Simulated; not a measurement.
# BN: a line through an energy map, part 2 of 2

Aim: follow the energy of BN (P6_3mc, No. 186; 4 atoms in the cell) along one coordinate, shift of B1 along [0 0 1], with the other held at c/a of the conventional cell at fixed volume = 1.737.

DFT LDA, scalar-relativistic, plane waves, PAW. Earlier steps stand in the parts before.

### Step 6. Grid point (−0.037 Å, 1.737)

Contents of input.yaml:

```yaml
crystal:
  lattice:
    - [2.482611422, 0.0, 0.0]
    - [-1.241305711, 2.1500045592, 0.0]
    - [0.0, 0.0, 4.3132890846]
  atoms:
    - { symbol: B, position: [0.6666666667, 0.3333333333, 0.9907271577] }
    - { symbol: B, position: [0.3333333333, 0.6666666667, 0.4907271577] }
    - { symbol: "N", position: [0.6666666667, 0.3333333333, 0.625291269] }
    - { symbol: "N", position: [0.3333333333, 0.6666666667, 0.125291269] }
basis:
  ecutwfc: 520.0
kpoints:
  mp_grid: { grid: [12, 12, 6] }
hamiltonian:
  xc: lda
  pseudopotentials: { kind: paw }
scf:
  occupations: { method: gaussian, width: 0.05 }
output:
  forces: true
  stress: true
  eigenvalues: true
```

Started as:

```sh
dft run input.yaml --threads 1 --pin off --max-ram 2048MiB --backend cpu --events-out ev --progress --plain --runs-dir out
```

The program printed, cut to the lines that bear on the results:

```text
[...]
SCF converged after 6 iterations
Free energy (F): -1052.734583 eV
[...]
E sigma→0 (E₀):  -1052.734583 eV
Fermi energy:    13.847353 eV
[...]
--- Forces (eV/Å), atoms counted from 1 ---
  atom   1  B     -0.00000000     0.00000000     0.88118144
  atom   2  B     -0.00000000    -0.00000000     0.88118144
  atom   3  N      0.00000000    -0.00000000    -0.88117861
  atom   4  N      0.00000000     0.00000000    -0.88117861
[...]
--- Stress (GPa, compression-positive) ---
       16.218819      -0.000000      -0.000000
       -0.000000      16.218819       0.000000
       -0.000000       0.000000     -33.540996
  P = ⅓ Tr σ = -0.3678 GPa (-3.678 kbar)
--- Band table (eV; the first three rows and the last of 76) ---
  k-point 0: bands = ["-9.0375", "-5.1398", "0.1144", "9.8558", "9.8558", "10.6327", "11.7937", "11.7937", "18.9780", "20.2739", "20.2739", "22.4822"]
[...]
```

It took 4.3 s on 1 thread of Arm Neoverse N1, shared host; peak memory 0.3 GiB.

Energy on the map's scale: 37 meV/atom.

### Step 7. The run at (0.000 Å, 1.737)

input.yaml: that of step 6 with these lines changed.

```diff
@@ -6,4 +6,4 @@
   atoms:
-    - { symbol: B, position: [0.6666666667, 0.3333333333, 0.9907271577] }
-    - { symbol: B, position: [0.3333333333, 0.6666666667, 0.4907271577] }
+    - { symbol: B, position: [0.6666666667, 0.3333333333, 0.999708731] }
+    - { symbol: B, position: [0.3333333333, 0.6666666667, 0.499708731] }
     - { symbol: "N", position: [0.6666666667, 0.3333333333, 0.625291269] }
```

Started as:

```sh
dft run input.yaml --threads 1 --pin off --max-ram 2048MiB --backend cpu --events-out ev --progress --plain --runs-dir out
```

The program printed, cut to the lines that bear on the results:

```text
[...]
SCF converged after 6 iterations
Free energy (F): -1052.768169 eV
[...]
E sigma→0 (E₀):  -1052.768169 eV
Fermi energy:    13.944049 eV
[...]
--- Forces (eV/Å), atoms counted from 1 ---
  atom   1  B     -0.00000000     0.00000000     0.00976378
  atom   2  B      0.00000000    -0.00000000     0.00976378
  atom   3  N      0.00000000    -0.00000000    -0.00976124
  atom   4  N      0.00000000     0.00000000    -0.00976124
[...]
--- Stress (GPa, compression-positive) ---
       17.214825      -0.000000      -0.000000
       -0.000000      17.214825       0.000000
       -0.000000       0.000000     -31.331610
  P = ⅓ Tr σ = 1.0327 GPa (10.327 kbar)
--- Band table (eV; the first three rows and the last of 76) ---
  k-point 0: bands = ["-9.0558", "-5.1575", "0.2114", "9.7356", "9.7356", "11.0267", "11.5713", "11.5713", "18.5941", "20.3730", "20.3730", "22.4627"]
[...]
```

It took 4.3 s on 1 thread of Arm Neoverse N1, shared host; peak memory 0.3 GiB.

Energy on the map's scale: 29 meV/atom.

### Step 8. Point (0.037 Å, 1.737)

input.yaml: that of step 7 with these lines changed.

```diff
@@ -6,4 +6,4 @@
   atoms:
-    - { symbol: B, position: [0.6666666667, 0.3333333333, 0.999708731] }
-    - { symbol: B, position: [0.3333333333, 0.6666666667, 0.499708731] }
+    - { symbol: B, position: [0.6666666667, 0.3333333333, 1.0086903043] }
+    - { symbol: B, position: [0.3333333333, 0.6666666667, 0.5086903043] }
     - { symbol: "N", position: [0.6666666667, 0.3333333333, 0.625291269] }
@@ -23 +23,5 @@
   eigenvalues: true
+  write_density: true
+  write_potential: true
+  elf: true
+  volumetric_format: npy
```

Started as:

```sh
dft run input.yaml --threads 1 --pin off --max-ram 2048MiB --backend cpu --events-out ev --progress --plain --runs-dir out
```

The program printed, cut to the lines that bear on the results:

```text
[...]
SCF converged after 6 iterations
Free energy (F): -1052.739870 eV
[...]
E sigma→0 (E₀):  -1052.739870 eV
Fermi energy:    14.050537 eV
[...]
--- Forces (eV/Å), atoms counted from 1 ---
  atom   1  B     -0.00000000     0.00000000    -0.71552425
  atom   2  B      0.00000000    -0.00000000    -0.71552425
  atom   3  N      0.00000000    -0.00000000     0.71552517
  atom   4  N      0.00000000     0.00000000     0.71552517
[...]
--- Stress (GPa, compression-positive) ---
       18.518379      -0.000000      -0.000000
       -0.000000      18.518379       0.000000
       -0.000000       0.000000     -27.344054
  P = ⅓ Tr σ = 3.2309 GPa (32.309 kbar)
--- Band table (eV; the first three rows and the last of 76) ---
  k-point 0: bands = ["-9.0755", "-5.1804", "0.3034", "9.6088", "9.6088", "11.3483", "11.3483", "11.3779", "18.2970", "20.4653", "20.4653", "22.4531"]
[...]
```

It took 6.2 s on 1 thread of Arm Neoverse N1, shared host; peak memory 0.3 GiB.

On the map this point reads 36 meV/atom.

### Step 9. Point (0.113 Å, 1.737)

input.yaml: that of step 8 with these lines changed.

```diff
@@ -6,4 +6,4 @@
   atoms:
-    - { symbol: B, position: [0.6666666667, 0.3333333333, 1.0086903043] }
-    - { symbol: B, position: [0.3333333333, 0.6666666667, 0.5086903043] }
+    - { symbol: B, position: [0.6666666667, 0.3333333333, 1.026653451] }
+    - { symbol: B, position: [0.3333333333, 0.6666666667, 0.526653451] }
     - { symbol: "N", position: [0.6666666667, 0.3333333333, 0.625291269] }
```

Started as:

```sh
dft run input.yaml --threads 1 --pin off --max-ram 2048MiB --backend cpu --events-out ev --progress --plain --runs-dir out
```

The program printed, cut to the lines that bear on the results:

```text
Warning: RAYON_NUM_THREADS=1 ignored (pool sized by the plan → 1); use --threads N
[...]
Pseudopotentials: kind: paw
Pseudopotential: B, paw, valence charge 3, recommended cutoff 420 eV (normal), B.paw
Pseudopotential: N, paw, valence charge 5, recommended cutoff 420 eV (normal), N.paw
Functional definition: SPW92
[...]
Crystal: 4 atoms, lattice volume = 23.023 Å³
Basis set: ecut = 520 eV, 635 PW (Γ)
Bands: 12, of which v1, the nominal top of the filled ones, is band 8 counted from 1 (7 counted from 0)
Symmetry: 12 space group operations
Space group: P63mc (ITA 186), of the structure as read, at distance tolerance 2.8e-5 Å
k-points: 76 of 864 (time reversal used)
[...]
SCF iter   1: F=—  HF=-1052.548820 eV  |F-HF|=—  |Δ(HF+E_count)|=         —  Δρ=9.88e-3  dr2=1.64e-2  ethr=1.77e-3  ⟨swp⟩=5.8  Hψ=5034  notcnv=0
[...]
SCF iter   6: F=-1052.543591 eV  HF=-1052.543591 eV  |F-HF|=3.41e-12  |Δ(HF+E_count)|=  3.21e-11  Δρ=5.77e-7  dr2=1.69e-11  ethr=1.49e-11  ⟨swp⟩=4.4  Hψ=4489  notcnv=0
[...]
SCF converged after 6 iterations
Free energy (F): -1052.543591 eV
[...]
E sigma→0 (E₀):  -1052.543591 eV
Fermi energy:    14.590049 eV
[...]
--- Forces (eV/Å), atoms counted from 1 ---
  atom   1  B     -0.00000000     0.00000000    -1.71861004
  atom   2  B      0.00000000    -0.00000000    -1.71861004
  atom   3  N      0.00000000    -0.00000000     1.71860729
  atom   4  N     -0.00000000     0.00000000     1.71860729
[...]
--- Stress (GPa, compression-positive) ---
       21.477090      -0.000000      -0.000000
       -0.000000      21.477090       0.000000
       -0.000000       0.000000     -14.776501
  P = ⅓ Tr σ = 9.3926 GPa (93.926 kbar)
--- Band table (eV; the first three rows and the last of 76) ---
  k-point 0: bands = ["-9.1155", "-5.2317", "0.4654", "9.3479", "9.3479", "10.9164", "10.9164", "11.8954", "18.0270", "20.6260", "20.6260", "22.4616"]
[...]
```

Run time: 6.1 s. Hardware: 1 thread of Arm Neoverse N1, shared host; peak memory 0.3 GiB.

That is 85 meV/atom from the zero.

### Step 10. Point (0.150 Å, 1.737)

input.yaml: that of step 9 with these lines changed.

```diff
@@ -6,4 +6,4 @@
   atoms:
-    - { symbol: B, position: [0.6666666667, 0.3333333333, 1.026653451] }
-    - { symbol: B, position: [0.3333333333, 0.6666666667, 0.526653451] }
+    - { symbol: B, position: [0.6666666667, 0.3333333333, 1.0356350243] }
+    - { symbol: B, position: [0.3333333333, 0.6666666667, 0.5356350243] }
     - { symbol: "N", position: [0.6666666667, 0.3333333333, 0.625291269] }
@@ -23,5 +23 @@
   eigenvalues: true
-  write_density: true
-  write_potential: true
-  elf: true
-  volumetric_format: npy
```

Started as:

```sh
dft run input.yaml --threads 1 --pin off --max-ram 2048MiB --backend cpu --events-out ev --progress --plain --runs-dir out
```

The program printed, cut to the lines that bear on the results:

```text
[...]
SCF converged after 6 iterations
Free energy (F): -1052.398524 eV
[...]
E sigma→0 (E₀):  -1052.398524 eV
Fermi energy:    14.553524 eV
[...]
--- Forces (eV/Å), atoms counted from 1 ---
  atom   1  B      0.00000000     0.00000000    -2.00306480
  atom   2  B      0.00000000    -0.00000000    -2.00306480
  atom   3  N     -0.00000000    -0.00000000     2.00306374
  atom   4  N      0.00000000     0.00000000     2.00306374
[...]
--- Stress (GPa, compression-positive) ---
       22.855760      -0.000000      -0.000000
       -0.000000      22.855760       0.000000
       -0.000000       0.000000      -6.549933
  P = ⅓ Tr σ = 13.0539 GPa (130.539 kbar)
--- Band table (eV; the first three rows and the last of 76) ---
  k-point 0: bands = ["-9.1341", "-5.2565", "0.5334", "9.2195", "9.2195", "10.7141", "10.7141", "12.0417", "18.0748", "20.6938", "20.6938", "22.4776"]
[...]
```

Wall time 4.2 s (1 thread of Arm Neoverse N1, shared host); peak memory 0.3 GiB.

Energy on the map's scale: 121 meV/atom.

### Step 11. Results

The summary covers parts 1 to 2.

```
shift of B1 along [0 0 1], its symmetry partners moved as symmetry demands (measured in the relaxed cell) (Å)  step  energy (meV/atom)  slope (meV/atom per Å)  pressure (GPa)  band gap on the k-mesh (eV)  largest force on an atom (eV/Å)
                                                                                                       −0.150     3                183                   −2237             1.9                         2.22                             4.33
                                                                                                       −0.113     4                111                   −1573            −0.1                         2.83                             3.04
                                                                                                       −0.075     5                 64                    −978            −0.8                         3.47                             1.89
                                                                                                       −0.037     6                 37                    −455            −0.4                         4.11                             0.88
                                                                                                        0.000     7                 29                      −5             1.0                         4.75                             0.01
                                                                                                        0.037     8                 36                     370             3.2                         5.35                             0.72
                                                                                                        0.075     –                 55                     667             6.1                         5.45                             1.29
                                                                                                        0.113     9                 85                     888             9.4                         5.39                             1.72
                                                                                                        0.150    10                121                    1035            13.1                         5.03                             2.00
```

Energies count from the relaxed crystal. Rows without a step come from runs not printed here or follow by symmetry. Slopes come from the forces (and the stress, where the cell changes), not from differences of energies.

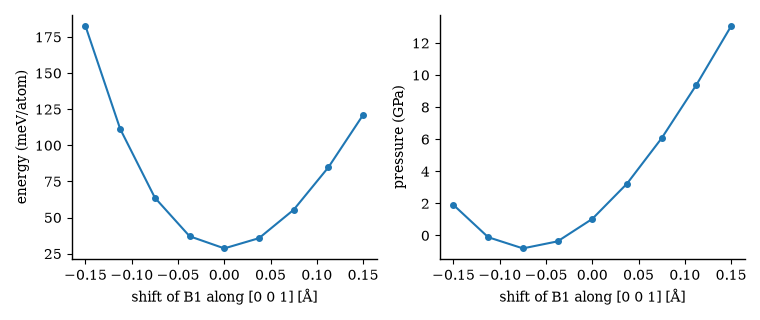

Energy and pressure along the line.

What this shows: Along the line the energy is lowest at 0.000 Å, 29 meV/atom from the zero. Energies and slopes round the minimum, fitted together, put the minimum at 0.0004 Å, with a curvature of about 11000 meV/atom per Å². The well is lopsided: two grid steps out, the energy rises by 35 meV/atom towards smaller values and 27 meV/atom towards larger ones. The highest point computed, at −0.150 Å, lies 154 meV/atom above the lowest. This is one cut through a surface in two coordinates; the map's lowest point lies off it.

The gaps are Kohn-Sham values of a semilocal functional, not quasiparticle or optical gaps. Such gaps usually fall short of the measured ones.
